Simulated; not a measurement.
# CH7BSSi: single points with varied inputs, part 2 of 2

Gaussian basis; the settings change from run to run. The steps go on from the part before.

## (9) B97M-V/ANO-RCC-VTZP

Options: a grid of angular degree 23, high accuracy.

The input, in.yaml:

```yaml
crystal:
  periodic: [false, false, false]
  atoms:
    - {symbol: B, position_ang: [-0.964231, 2.311847, 0.706746]}
    - {symbol: S, position_ang: [0.274441, 1.542013, -0.302194]}
    - {symbol: Si, position_ang: [-0.117508, -0.538332, 0.140915]}
    - {symbol: C, position_ang: [1.082331, -1.573729, -0.838101]}
    - {symbol: H, position_ang: [-1.712024, 1.663369, 1.375608]}
    - {symbol: H, position_ang: [-1.016560, 3.503087, 0.686931]}
    - {symbol: H, position_ang: [0.052908, -0.750481, 1.600779]}
    - {symbol: H, position_ang: [-1.522369, -0.843062, -0.231329]}
    - {symbol: H, position_ang: [0.915346, -2.635738, -0.641253]}
    - {symbol: H, position_ang: [0.959843, -1.401707, -1.909643]}
    - {symbol: H, position_ang: [2.113122, -1.334369, -0.567958]}
basis:
  gaussian: {orbitals: ANO-RCC-VTZP, final_grid: {core_spheres: 8, valence_spheres: 7, degree: 23}}
hamiltonian: {xc: {name: B97M-V}}
accuracy: high
output: {forces: true}
```

Started as:

```console
dft run in.yaml --threads 2 --pin off --events-out ev --progress --plain --max-ram 4352MiB
```

What it wrote:

```text
Functional definition: B97M-V
  name "B97M-V"
  cite "Mardirossian & Head-Gordon, J. Chem. Phys. 142, 074111 (2015) doi:10.1063/1.4907719"
  cite "Becke, J. Chem. Phys. 107, 8554 (1997) doi:10.1063/1.475007"
  cite "Vydrov & Van Voorhis, J. Chem. Phys. 133, 244103 (2010) doi:10.1063/1.3521275"
  # Of w^i u^j: cxij and so on, Table III.
  parameter cx00 = 1.000
  parameter cx01 = 1.308
  parameter cx02 = 1.901
  parameter cx10 = 0.416
  parameter cx11 = 3.070
  parameter css00 = 1.000
  parameter css02 = -1.855
  parameter css10 = -5.668
  parameter css32 = -20.497
  parameter css42 = -20.364
  parameter cos00 = 1.000
  parameter cos01 = 1.573
  parameter cos03 = -6.298
  parameter cos10 = 2.535
  parameter cos32 = -6.427
  parameter b = 6.0
  parameter c = 0.01
  gx(w, u) = cx00 + cx01*u + cx02*u^2 + (cx10 + cx11*u)*w
  gss(w, u) = css00 + css02*u^2 + css10*w + (css32*w^3 + css42*w^4)*u^2
  gos(w, u) = cos00 + cos01*u + cos03*u^3 + cos10*w + cos32*w^3*u^2
  exchange = spin_sum(e_x_unif_s*gx(b97_w, b97_u_x))
  correlation = spin_sum(e_c_pw_mod_same_spin*gss(b97_w, b97_u_same))
      + integral(e_c_pw_mod_opposite_spin*gos(b97_w_opposite, b97_u_opposite)) + vv10(b, c)
4317 factors; integrals over basis functions are off by at most 3.7e-9 eV
mean field evaluation 1: about -20578.1550 eV, gradient 5.3e1 eV
mean field evaluation 2: about -20573.4015 eV, gradient 6.3e1 eV
mean field evaluation 4: about -20585.3700 eV, gradient 3.4e0 eV
mean field evaluation 8: about -20585.4080 eV, gradient 8.5e-2 eV
mean field evaluation 16: about -20585.4080 eV, gradient 1.6e-5 eV
mean field -20585.40797424 eV, -756.4997897626 hartree, gradient 2.5e-8 eV, S^2 0.000000; 0 other end points of the search recorded, 0 dependent functions left out
the calculation of the forces begins
reference -20585.40798382 eV, -756.4997901148 hartree; 24, 24 occupied and 202, 202 virtual orbitals, 4317 factors
Total energy: -20585.40798382 eV, -756.4997901148 hartree
Relativity: scalar
Atom 0 at    -0.964231     2.311847     0.706746 Å, force    -0.033038     0.052907     0.025378 eV/Å
Atom 1 at     0.274441     1.542013    -0.302194 Å, force    -0.035946    -0.022352     0.031423 eV/Å
Atom 2 at    -0.117508    -0.538332     0.140915 Å, force     0.068725    -0.040591    -0.057323 eV/Å
Atom 3 at     1.082331    -1.573729    -0.838101 Å, force     0.027695    -0.050991    -0.021562 eV/Å
Atom 4 at    -1.712024     1.663369     1.375608 Å, force     0.061726     0.080444    -0.056775 eV/Å
Atom 5 at    -1.016560     3.503087     0.686931 Å, force    -0.011882    -0.123271     0.017154 eV/Å
Atom 6 at     0.052908    -0.750481     1.600779 Å, force    -0.021469     0.002921    -0.047099 eV/Å
Atom 7 at    -1.522369    -0.843062    -0.231329 Å, force     0.043204     0.006105     0.027924 eV/Å
Atom 8 at     0.915346    -2.635738    -0.641253 Å, force     0.054210     0.195482    -0.055942 eV/Å
Atom 9 at     0.959843    -1.401707    -1.909643 Å, force     0.031930    -0.043922     0.194602 eV/Å
Atom 10 at     2.113122    -1.334369    -0.567958 Å, force    -0.185155    -0.056732    -0.057780 eV/Å
Dipole moment:     0.120621    -0.329063    -0.086586 e Å
```

Wall time 4.2 min (2 threads of INTEL XEON PLATINUM 8581C at 2.10GHz, shared host); peak memory 1.7 GiB.

Largest force 0.210 eV/Å, dipole 1.73 D.

## (10) PBEsol/STO-3G

Options: atoms shaken by 0.15 Å, a grid of angular degree 47, D3(BJ) dispersion.

The input, in.yaml:

```yaml
crystal:
  periodic: [false, false, false]
  atoms:
    - {symbol: B, position_ang: [-1.020243, 2.391141, 0.648512]}
    - {symbol: S, position_ang: [0.441153, 1.580667, -0.195406]}
    - {symbol: Si, position_ang: [-0.032521, -0.457506, 0.117691]}
    - {symbol: C, position_ang: [1.201475, -1.444224, -0.708137]}
    - {symbol: H, position_ang: [-1.592737, 1.562195, 1.409409]}
    - {symbol: H, position_ang: [-1.091131, 3.363030, 0.798019]}
    - {symbol: H, position_ang: [-0.184838, -0.818660, 1.336252]}
    - {symbol: H, position_ang: [-1.631079, -0.992787, -0.221809]}
    - {symbol: H, position_ang: [0.847346, -2.715839, -0.635023]}
    - {symbol: H, position_ang: [0.710507, -1.514394, -1.705450]}
    - {symbol: H, position_ang: [2.420434, -1.355903, -0.521677]}
basis:
  gaussian: {orbitals: STO-3G, final_grid: {core_spheres: 20, valence_spheres: 16, degree: 47}}
hamiltonian: {xc: {name: PBEsol}, dispersion: d3bj}
output: {forces: true}
```

Launched as before.

What it wrote:

```text
Functional definition: PBEsol
  name "PBEsol"
  cite "Perdew et al., Phys. Rev. Lett. 100, 136406 (2008) doi:10.1103/PhysRevLett.100.136406"
  cite "Perdew, Burke & Ernzerhof, Phys. Rev. Lett. 77, 3865 (1996) doi:10.1103/PhysRevLett.77.3865"
  parent pbesol
  exchange = pbesol_x
  correlation = pbesol_c
427 factors; integrals over basis functions are off by at most 3.2e-5 eV
mean field evaluation 1: about -20250.3475 eV, gradient 2.1e1 eV
mean field evaluation 2: about -20249.1822 eV, gradient 2.5e1 eV
mean field evaluation 4: about -20251.9125 eV, gradient 1.8e0 eV
mean field evaluation 8: about -20251.8137 eV, gradient 4.6e-2 eV
mean field -20251.81368996 eV, -744.2404259337 hartree, gradient 4.6e-5 eV, S^2 0.000000; 0 other end points of the search recorded, 0 dependent functions left out
the calculation of the forces begins
reference -20251.81371709 eV, -744.2404269308 hartree; 24, 24 occupied and 11, 11 virtual orbitals, 427 factors
Total energy: -20251.91950381 eV, -744.2443145208 hartree
Atom 0 at    -1.020243     2.391141     0.648512 Å, force     2.913814   -12.700013    -0.091198 eV/Å
Atom 1 at     0.441153     1.580667    -0.195406 Å, force    -2.526239     2.364402     0.792770 eV/Å
Atom 2 at    -0.032521    -0.457506     0.117691 Å, force    -4.595345     0.425484    -3.841145 eV/Å
Atom 3 at     1.201475    -1.444224    -0.708137 Å, force     1.168835    -6.861642    -1.177731 eV/Å
Atom 4 at    -1.592737     1.562195     1.409409 Å, force     0.276658     1.667257    -1.569438 eV/Å
Atom 5 at    -1.091131     3.363030     0.798019 Å, force    -0.759170     9.290516     0.760017 eV/Å
Atom 6 at    -0.184838    -0.818660     1.336252 Å, force     0.079422    -1.047734     6.397218 eV/Å
Atom 7 at    -1.631079    -0.992787    -0.221809 Å, force     3.522687     1.448471    -0.242162 eV/Å
Atom 8 at     0.847346    -2.715839    -0.635023 Å, force     1.740943     4.160574     1.293738 eV/Å
Atom 9 at     0.710507    -1.514394    -1.705450 Å, force     2.137935     1.304067    -1.126397 eV/Å
Atom 10 at     2.420434    -1.355903    -0.521677 Å, force    -3.959542    -0.051382    -1.195672 eV/Å
Dipole moment:     0.150760    -0.287470    -0.183345 e Å
```

Wall time 1 s (2 threads of INTEL XEON PLATINUM 8581C at 2.10GHz, shared host).

Largest force 13.030 eV/Å, dipole 1.79 D.

## (11) All runs side by side

```
              level  charge  multiplicity               geometry  functions  energy (eV)     time
     B2PLYP/pcseg-2       0             1  relaxed, point charge        226   -20534.389     13 s
  PBE0-DH/6-31++G**       0             3                relaxed        126   -20525.303     15 s
        PBE0/STO-3G       0             1                relaxed         35   -20300.797    0.7 s
  PBEsol/def2-TZVPD       0             1                relaxed        226   -20490.336    3.3 s
     RPBE/6-31++G**      -1             2                relaxed        126   -20540.814     10 s
PBEsol/x2c-TZVPPall       1             2                relaxed        244   -20527.119     17 s
      MP2/def2-TZVP      -1             2                relaxed        178   -20509.957     11 s
B97M-V/ANO-RCC-VTZP       0             1                relaxed        226   -20585.408  4.2 min
      PBEsol/STO-3G       0             1                 shaken         35   -20251.920      1 s
```

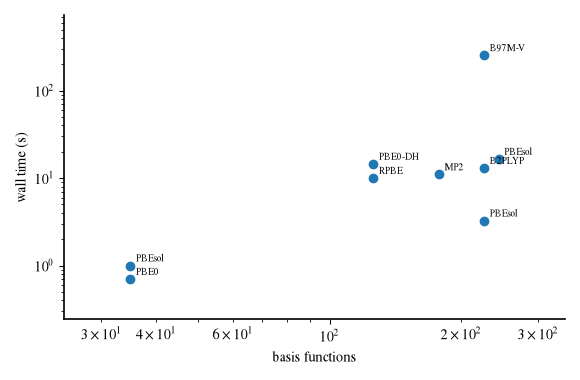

Wall time against the number of basis functions (shared host).

## (12) Outcome

What follows sums up all 2 parts.

```
                                         quantity                         value
                                             runs                             9
                                         quickest            PBE0/STO-3G, 0.7 s
                                          slowest  B97M-V/ANO-RCC-VTZP, 4.2 min
spread of total energies, same state and geometry                      284.6 eV
                  dipole, same state and geometry                1.73 to 2.10 D
```

What this shows: B97M-V/ANO-RCC-VTZP took 363 times as long as PBE0/STO-3G. The jobs differ in tasks and options as well as level. Total energies at one charge and spin differ by 285 eV between levels, so only differences within one level mean anything. Some of these runs are scalar-relativistic and others not, which shifts the totals of all-electron atoms past neon by eV; core potentials, where a basis has them, take the core out of the total altogether. At the PBE0-D4/def2-TZVP geometry and in the same state, runs without warnings or point charges leave forces up to 1.39 eV/Å (PBE0/STO-3G), against 13.0 eV/Å where the atoms were moved. At that geometry and state the dipole changes by 21 % between the lowest and highest value.

Hardware for the timed runs behind this: 2 threads of Intel Xeon Platinum 8581C. The machines were shared, and the program was a development build.
